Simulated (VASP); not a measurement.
# NiTe2 (Melonite): magnetic orders, part 4 of 4

Is NiTe2 (Melonite) a ferromagnet or an antiferromagnet at this level? The start is a cell from a database of measured crystal structures.

VASP 6.6.1, plane waves and PAW; the level of theory is named at each step.

Still holding for the runs below: The cell holds one magnetic atom, so no antiferromagnetic order fits into it. The k-mesh is coarse for a metal. A U on the itinerant d states of such a compound is hard to justify; it moves the bands at the Fermi level.

So far, largest spin moment in the PAW sphere (μB): step 2 (magnetic order, 3 atoms, start order ferro, PBE, DFT+U, from parallel moments) 0.662; step 3 (magnetic order, 6 atoms, start order antiferro q=(0,1/2,1/2)) 0.562; step 5 (magnetic order, 6 atoms, start order antiferro q=(0,1/2,0)) 0.474.

The database entry behind the starting cell differs from later determinations by our own check (c about 0.7 % long), so it need not match the best structure at ambient conditions.

## Step 7: Spin-orbit coupling, axis [-1.0, 0.0, 0.0]

Level of this step: PBE, DFT+U (Ni d 6 eV), spin-orbit coupling, spin-polarised from a ferromagnetic start; plane waves and PAW (Ni, Te) (VASP).

Contents of INCAR:

```
SYSTEM = NiTe2
PREC = Accurate
ENCUT = 350
EDIFF = 1E-07
NELM = 150
ISMEAR = -1
SIGMA = 0.1
LREAL = .FALSE.
ALGO = Normal
GGA = PE
LNONCOLLINEAR = .TRUE.
MAGMOM = 0 0 0.662 0 0 -0.067 0 0 -0.067
NBANDS = 34
GGA_COMPAT = .FALSE.
LASPH = .TRUE.
LSORBIT = .TRUE.
LORBMOM = .TRUE.
ISYM = -1
LDAU = .TRUE.
LDAUTYPE = 2
LDAUL = 2 -1
LDAUU = 6 0
LDAUJ = 0 0
LDAUPRINT = 1
LMAXMIX = 4
LORBIT = 11
LWAVE = .FALSE.
LCHARG = .FALSE.
KPAR = 4
AMIX = 0.2
BMIX = 1E-04
AMIX_MAG = 0.8
BMIX_MAG = 1E-04
SAXIS = -1 0 0
ISIF = 0
```

Contents of POSCAR:

```
NiTe2
1.0
    3.8610000000      0.0000000000      0.0000000000
   -1.9305000000      3.3437240840      0.0000000000
    0.0000000000      0.0000000000      5.2970000000
Ni Te
1 2
Direct
    0.0000000000      0.0000000000      0.0000000000
    0.3333333333      0.6666666667      0.2500000000
    0.6666666667      0.3333333333      0.7500000000
```

Contents of KPOINTS:

```
Automatic mesh
0
Gamma
6 6 4
0 0 0
```

PAW data sets: Ni and Te (PBE family, release 64).

The run is started by

```console
mpirun -np 4 vasp_ncl
```

Log:

```text
[... set-up lines as in an earlier step ...]
 entering main loop
       N       E                     dE             d eps       ncg     rms          rms(c)
DAV:   1     0.119863364124E+03    0.11986E+03   -0.68939E+03  9800   0.892E+02
DAV:   2     0.847347218990E+00   -0.11902E+03   -0.11308E+03 10718   0.230E+02
DAV:   3    -0.893900226083E+01   -0.97863E+01   -0.95845E+01 11586   0.794E+01
DAV:   4    -0.919238195579E+01   -0.25338E+00   -0.25293E+00 11714   0.130E+01
DAV:   5    -0.920010561687E+01   -0.77237E-02   -0.77230E-02 12358   0.233E+00    0.111E+01
DAV:   6    -0.912971627100E+01    0.70389E-01   -0.19915E-01 11300   0.747E+00    0.795E+00
DAV:   7    -0.914041023559E+01   -0.10694E-01   -0.29257E-01 14078   0.710E+00    0.381E+00
DAV:   8    -0.915251443865E+01   -0.12104E-01   -0.21835E-01 11586   0.979E+00    0.266E+00
DAV:   9    -0.917191390379E+01   -0.19399E-01   -0.37994E-02 13938   0.294E+00    0.126E+00
DAV:  10    -0.918056312953E+01   -0.86492E-02   -0.26644E-02 14094   0.257E+00    0.553E-01
DAV:  11    -0.918447678077E+01   -0.39137E-02   -0.15981E-02 14042   0.174E+00    0.392E-01
DAV:  12    -0.918835582715E+01   -0.38790E-02   -0.11807E-02 13958   0.161E+00    0.392E-01
DAV:  13    -0.919213490822E+01   -0.37791E-02   -0.99150E-03 13726   0.151E+00    0.390E-01
DAV:  14    -0.919884557420E+01   -0.67107E-02   -0.26857E-02 15046   0.339E+00    0.379E-01
DAV:  15    -0.920222597438E+01   -0.33804E-02   -0.15632E-02 14540   0.170E+00    0.358E-01
DAV:  16    -0.920234658843E+01   -0.12061E-03   -0.63444E-03  9892   0.662E-01    0.364E-01
DAV:  17    -0.920234337310E+01    0.32153E-05   -0.16035E-04 11680   0.123E-01    0.378E-01
DAV:  18    -0.920473969792E+01   -0.23963E-02   -0.65477E-03 13972   0.170E+00    0.330E-01
DAV:  19    -0.920401292291E+01    0.72678E-03   -0.38922E-02 14222   0.429E+00    0.339E-01
DAV:  20    -0.920596529836E+01   -0.19524E-02   -0.11267E-02  9978   0.122E+00    0.252E-01
DAV:  21    -0.920597964798E+01   -0.14350E-04   -0.38971E-03  9970   0.748E-01    0.212E-01
DAV:  22    -0.920615849698E+01   -0.17885E-03   -0.44167E-03  9844   0.592E-01    0.168E-01
DAV:  23    -0.920636704208E+01   -0.20855E-03   -0.43103E-03  9796   0.630E-01    0.122E-01
DAV:  24    -0.920639987166E+01   -0.32830E-04   -0.67552E-03  9792   0.662E-01    0.928E-02
DAV:  25    -0.920641285011E+01   -0.12978E-04   -0.51615E-03  9792   0.606E-01    0.779E-02
DAV:  26    -0.920643771862E+01   -0.24869E-04   -0.59529E-03  9796   0.646E-01    0.675E-02
DAV:  27    -0.920642754369E+01    0.10175E-04   -0.48357E-03  9792   0.562E-01    0.576E-02
DAV:  28    -0.920634068115E+01    0.86863E-04   -0.37790E-03  9792   0.513E-01    0.456E-02
DAV:  29    -0.920637940142E+01   -0.38720E-04   -0.29841E-03  9796   0.470E-01    0.425E-02
DAV:  30    -0.920636247378E+01    0.16928E-04   -0.32863E-03  9792   0.466E-01    0.436E-02
[...]
DAV:  48    -0.920623163013E+01    0.14374E-05   -0.27489E-05  9796   0.467E-02    0.389E-03
DAV:  49    -0.920623170024E+01   -0.70112E-07   -0.11235E-05  9826   0.296E-02    0.354E-03
DAV:  50    -0.920623147556E+01    0.22468E-06   -0.14987E-05  9800   0.345E-02    0.290E-03
DAV:  51    -0.920623125632E+01    0.21924E-06   -0.88301E-06  9796   0.274E-02    0.267E-03
DAV:  52    -0.920623130571E+01   -0.49396E-07   -0.37547E-06  9852   0.175E-02    0.240E-03
DAV:  53    -0.920623141272E+01   -0.10700E-06   -0.11550E-05  9798   0.307E-02    0.220E-03
DAV:  54    -0.920623103238E+01    0.38034E-06   -0.72195E-06  9792   0.232E-02    0.178E-03
DAV:  55    -0.920623084575E+01    0.18663E-06   -0.20703E-06  9852   0.125E-02    0.133E-03
DAV:  56    -0.920623085235E+01   -0.66032E-08   -0.41656E-06  9794   0.181E-02    0.133E-03
DAV:  57    -0.920623089070E+01   -0.38345E-07   -0.30416E-06  9808   0.158E-02    0.132E-03
DAV:  58    -0.920623078447E+01    0.10623E-06   -0.23438E-06  9792   0.132E-02    0.107E-03
DAV:  59    -0.920623081630E+01   -0.31833E-07   -0.93838E-07  9814   0.893E-03
   1 F= -.92062308E+01 E0= -.91853824E+01  d E =-.416969E-01  mag=    -0.0019     0.0005     0.4840
```

Wall time 3 min (4 MPI ranks of AMD EPYC 9R45, shared host); peak memory 1.6 GiB.

Parts of OUTCAR (step 7):

```text
   NELECT =      22.0000    total number of electrons

atom =   1  type =  1  l = 2

 onsite density matrix

spin component  1

  0.9298 -0.0000  0.0000  0.0205  0.0000     -0.0000 -0.0000 -0.0000 -0.0005  0.0000
 -0.0000  0.9169  0.0002  0.0001  0.0203      0.0000  0.0000 -0.0004 -0.0000 -0.0005
  0.0000  0.0002  0.9424 -0.0000  0.0001      0.0000  0.0004 -0.0000 -0.0000 -0.0012
  0.0205  0.0001 -0.0000  0.9167 -0.0000      0.0005  0.0000  0.0000 -0.0000 -0.0000
  0.0000  0.0203  0.0001 -0.0000  0.9299     -0.0000  0.0005  0.0012  0.0000 -0.0000

spin component  2

 -0.0002 -0.0033  0.0047  0.0003 -0.0019     -0.0000 -0.0066 -0.0002  0.0001  0.0016
  0.0022 -0.0004 -0.0000  0.0051  0.0003      0.0012 -0.0000  0.0000 -0.0070  0.0001
  0.0011 -0.0000 -0.0000 -0.0004  0.0000     -0.0001  0.0000 -0.0000 -0.0002 -0.0000
  0.0003  0.0048 -0.0083 -0.0004  0.0023      0.0001  0.0071 -0.0001 -0.0002 -0.0011
 -0.0019  0.0003  0.0000 -0.0034 -0.0002     -0.0016  0.0000 -0.0000  0.0065 -0.0001

spin component  3

 -0.0002  0.0022  0.0011  0.0003 -0.0019      0.0000 -0.0012  0.0001 -0.0001  0.0016
 -0.0033 -0.0004 -0.0000  0.0048  0.0003      0.0066  0.0000 -0.0000 -0.0071 -0.0000
  0.0047 -0.0000 -0.0000 -0.0083  0.0000      0.0002 -0.0000  0.0000  0.0001  0.0000
  0.0003  0.0051 -0.0004 -0.0004 -0.0034     -0.0001  0.0070  0.0002  0.0002 -0.0065
 -0.0019  0.0003  0.0000  0.0023 -0.0002     -0.0016 -0.0001  0.0000  0.0011  0.0001

spin component  4

  0.8170  0.0002 -0.0000  0.1735 -0.0001     -0.0000 -0.0001  0.0000 -0.0057  0.0001
  0.0002  0.6978 -0.0002 -0.0003  0.1740      0.0001 -0.0000 -0.0082 -0.0001 -0.0058
 -0.0000 -0.0002  0.9399  0.0000 -0.0001     -0.0000  0.0082  0.0000  0.0000 -0.0049
  0.1735 -0.0003  0.0000  0.6985  0.0002      0.0057  0.0001 -0.0000  0.0000 -0.0001
 -0.0001  0.1740 -0.0001  0.0002  0.8167     -0.0001  0.0058  0.0049  0.0001  0.0000

 occupancies and eigenvectors

  o =  0.5724  v = -0.0095 -0.0085  0.0103  0.0074 -0.0031 -0.2325  0.5334  0.0167  0.3221 -0.3692      0.0000 -0.0104 -0.0029  0.0293  0.0041  0.0589 -0.5132  0.0168 -0.0930  0.3795
  o =  0.5738  v =  0.0030 -0.0222  0.0225 -0.0017 -0.0043 -0.5117 -0.2386 -0.0077  0.7085  0.1651      0.0000 -0.0203 -0.0066 -0.0132  0.0077  0.1364  0.2355 -0.0075 -0.2141 -0.1741
  o =  0.9020  v =  0.5834  0.1335  0.0005 -0.7930 -0.0983 -0.0036 -0.0020 -0.0178  0.0012  0.0145      0.0000 -0.0063  0.0030  0.0235  0.0076 -0.0018 -0.0423  0.0006 -0.0077 -0.0142
  o =  0.9023  v =  0.0984 -0.7917 -0.0018 -0.1338  0.5829  0.0143  0.0013 -0.0030  0.0023  0.0012      0.0000  0.0366 -0.0178  0.0039 -0.0445  0.0135 -0.0076  0.0001  0.0428 -0.0022
  o =  0.9396  v = -0.1314  0.0002  0.0021 -0.0950  0.0002  0.0031  0.0296  0.8665  0.0022  0.0351      0.0000 -0.0001 -0.0001 -0.0031 -0.0001 -0.0010 -0.2547  0.0394 -0.0007 -0.3929
  o =  0.9406  v = -0.0020 -0.0272 -0.4811 -0.0014 -0.0388 -0.6643 -0.0026  0.0022 -0.4569 -0.0036      0.0000 -0.0689  0.1455 -0.0002 -0.1320  0.2152 -0.0029  0.0024  0.1628 -0.0039
  o =  0.9417  v = -0.0146 -0.0005  0.0030 -0.0302 -0.0005  0.0016 -0.5183  0.0828  0.0011 -0.7019      0.0000  0.0002 -0.0016 -0.0480  0.0006 -0.0043  0.0574  0.4631 -0.0030  0.1029
  o =  0.9430  v =  0.0013 -0.0414 -0.7458  0.0007 -0.0497  0.3866 -0.0004  0.0008  0.2902 -0.0006      0.0000 -0.1876  0.3013 -0.0001 -0.1954 -0.1543  0.0013 -0.0001 -0.1337  0.0016
  o =  0.9450  v =  0.7952  0.0055  0.0009  0.5822  0.0075 -0.0020  0.0039  0.1583 -0.0012 -0.0230      0.0000 -0.0003  0.0029 -0.0187 -0.0009  0.0004 -0.0161  0.0148  0.0003 -0.0472
  o =  0.9452  v =  0.0078 -0.5558 -0.0624  0.0058 -0.7632  0.0266  0.0008  0.0015  0.0037  0.0008      0.0000  0.0404 -0.3089 -0.0001  0.0801 -0.0028 -0.0004  0.0004  0.0219 -0.0010

 E-fermi :   7.9186

 k-point     1 :       0.0000    0.0000    0.0000
  band No.  band energies     occupation
    ...
     12       4.0499      1.00000
     13       4.7063      1.00000
     14       5.0117      1.00000
     15       5.4877      1.00000
     16       5.5092      1.00000
     17       7.9288      0.47470
     18       7.9330      0.46402
     19       8.3422      0.01427
     20       8.3442      0.01398
     21       8.7256      0.00031
    ...

 k-point     2 :       0.1667    0.0000    0.0000
  band No.  band energies     occupation
    ...
     16       5.4040      1.00000
     17       6.0965      1.00000
     18       6.3646      1.00000
     19       7.0241      0.99987
     20       7.2211      0.99907
     21       7.9558      0.40810
     22       8.4654      0.00420
     23       9.2728      0.00000
     24       9.7625      0.00000
     25      10.0324      0.00000
    ...

 POSITION                                       TOTAL-FORCE (eV/Angst)
 -----------------------------------------------------------------------------------
      0.00000      0.00000      0.00000        -0.000370     -0.000378     -0.000255
     -0.00000      2.22915      1.32425        -0.000316      0.002846      0.094792
      1.93050      1.11457      3.97275         0.000686     -0.002468     -0.094537
 -----------------------------------------------------------------------------------
    total drift:                               -0.001271     -0.000570     -0.000017

  FREE ENERGIE OF THE ION-ELECTRON SYSTEM (eV)
  ---------------------------------------------------
  free  energy   TOTEN  =        -9.2062308163 eV

  energy  without entropy=       -9.1645339010  energy(sigma->0) =       -9.18538236

 orbital moment (x)

 # of ion     p       d       tot
 ----------------------------------------
  1        -0.000  -0.055  -0.055
  2         0.010   0.000   0.010
  3         0.010   0.000   0.010
 ----------------------------------------
            0.019  -0.055  -0.036

 orbital moment (y)

 # of ion     p       d       tot
 ----------------------------------------
  1        -0.000   0.000   0.000
  2         0.000  -0.000   0.000
  3         0.000   0.000   0.000
 ----------------------------------------
            0.000   0.000   0.000

 orbital moment (z)

 # of ion     p       d       tot
 ----------------------------------------
  1        -0.000   0.000   0.000
  2        -0.000   0.000  -0.000
  3        -0.000  -0.000  -0.000
 ----------------------------------------
           -0.000   0.000  -0.000

 Spin-Orbit-Coupling matrix elements
 Ion:    1  E_soc:     -0.0115758
 Ion:    2  E_soc:     -0.2360016
 Ion:    3  E_soc:     -0.2359964

 magnetization (x)
# of ion       s       p       d       tot
------------------------------------------
    1        0.000   0.000  -0.003  -0.003
    2       -0.000   0.000   0.000   0.000
    3       -0.000   0.000  -0.000   0.000
--------------------------------------------------
tot         -0.000   0.001  -0.003  -0.002

 magnetization (y)
# of ion       s       p       d       tot
------------------------------------------
    1        0.000  -0.000   0.001   0.001
    2        0.000  -0.000   0.000  -0.000
    3        0.000  -0.000  -0.000  -0.000
--------------------------------------------------
tot          0.000  -0.000   0.001   0.001

 magnetization (z)
# of ion       s       p       d       tot
------------------------------------------
    1        0.003  -0.005   0.667   0.665
    2        0.007  -0.072   0.000  -0.065
    3        0.007  -0.072   0.000  -0.065
--------------------------------------------------
tot          0.016  -0.150   0.667   0.534

[... 6 parts as in an earlier step ...]

[... 7 further parts left out ...]
```

Numbers from this step:

* electronic cycles: 59
* free energy (TOTEN): -9.206 eV
* energy at zero smearing: -9.185 eV
* Fermi energy: 7.919 eV
* moment of the cell, from the last line of the log: -0.001867, 4.60e-4, 0.4840 μB

Orbital moment by atom:

```csv
atom,x (μB),y (μB),z (μB),size
Ni1,-0.0550,0.0000,0.0000,0.0550
Te2,0.0100,0.0000,0.0000,0.0100
Te3,0.0100,0.0000,0.0000,0.0100
```

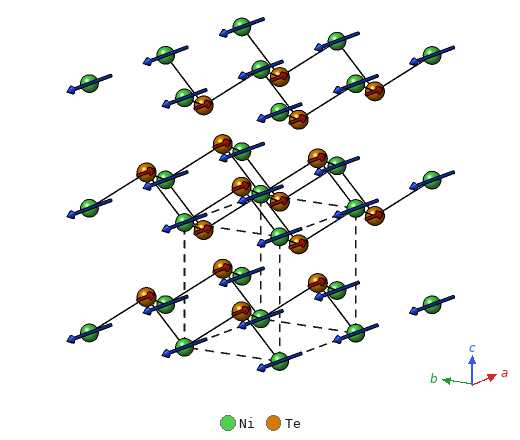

Orbital moment as arrows, the longest 0.055 μB. Each arrow also spans its atom, so small moments look longer than they are. The two directions have two colours. Bonds to atoms that aren't drawn are left out. 2×2×2 cells are drawn. Some periodic images of atoms are drawn too.

On-site spin-orbit energy by atom:

```csv
atom,on-site spin-orbit energy (eV)
Ni1,-0.012
Te2,-0.236
Te3,-0.236
```

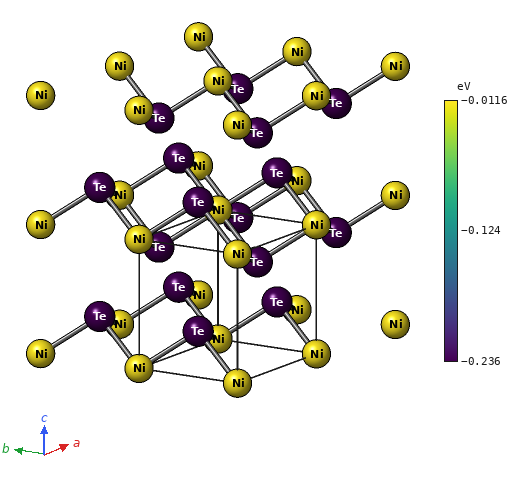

Atoms coloured by on-site spin-orbit energy. Bonds to atoms that aren't drawn are left out. 2×2×2 cells are drawn. Some periodic images of atoms are drawn too.

Force by atom:

```csv
atom,x (eV/Å),y (eV/Å),z (eV/Å),size
Ni1,-0.0004,-0.0004,-0.0003,0.0006
Te2,-0.0003,0.0028,0.0948,0.0948
Te3,0.0007,-0.0025,-0.0945,0.0946
```

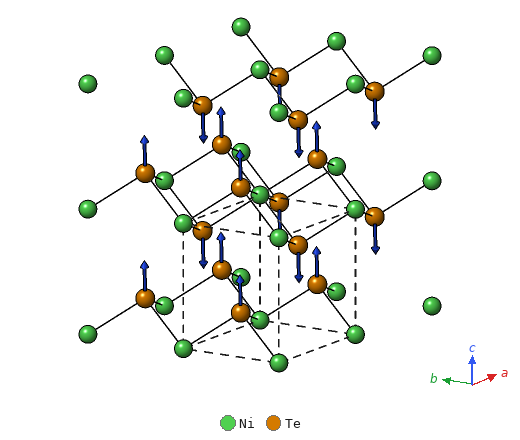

Force as arrows, the longest 0.0948 eV/Å. Bonds to atoms that aren't drawn are left out. 2×2×2 cells are drawn. Some periodic images of atoms are drawn too.

Spin moments are printed in the frame of SAXIS, so no table in Cartesian axes is made from them.

Energy at zero smearing: -9.18538 eV.

## Step 8: Summary

This step: collinear magnetic orders, PBE, DFT+U (Ni d 6 eV); plane waves and PAW (VASP 6.6.1).

Derived from the runs above.

This step gave:

- mean moment in the lowest run: 0.662 μB

Orders, by row:

```csv
order,signs,energy above the lowest (meV/magnetic atom),total moment (μB),mean moment on carriers (μB),gap on the mesh (eV),"signs at the end, of the atoms given a moment"
ferro,+,0,0.477,0.662,0,+
"antiferro q=(0,1/2,1/2)",+-,27.31,0,0.562,0,+-
"antiferro q=(0,0,1/2)",+-,52.22,0,0.013,0,00
"antiferro q=(0,1/2,0)",+-,42.06,0,0.474,0,+-
```

Anisotropy, by row:

```csv
axis (Cartesian),energy above the easiest (meV/magnetic atom)
0 0 1,0
-1 0 0,3.927
```

## Step 9: Results

```json
{
 "lowest order": "fm",
 "mean moment in the lowest run": "0.662 μB",
 "easy axis": "0 0 1"
}
```

The lowest run started as ferro and holds 0.66 μB on average over the atoms that were given a moment; the next state, from antiferro q=(0,1/2,1/2), lies 27.3 meV a magnetic atom higher. It ends with the signs + and a net moment of 0.48 μB a cell: all moments parallel. The starts antiferro q=(0,0,1/2) ended with other signs than typed, or lost moments. Only these collinear orders were tried, and their comparison leaves spin-orbit coupling out.

[Lines on the potential files, build, host, timing and source positions are cut from VASP's logs without a mark.]

[Logs are printed without paths, hosts, clocks, repeated set-up lines and the standing remarks that a program may print on its own settings, such as how far it seeks lower states.]

[Hosts, paths, dates, database ids (printed as entryN), source tags and the programs' standing remarks are cut or masked in the printed files.]

[Runs that stopped without an error message from VASP are left out.]

[In band tables of VASP the shares of atoms and orbitals are scaled to a sum of 1 inside the atoms' spheres.]
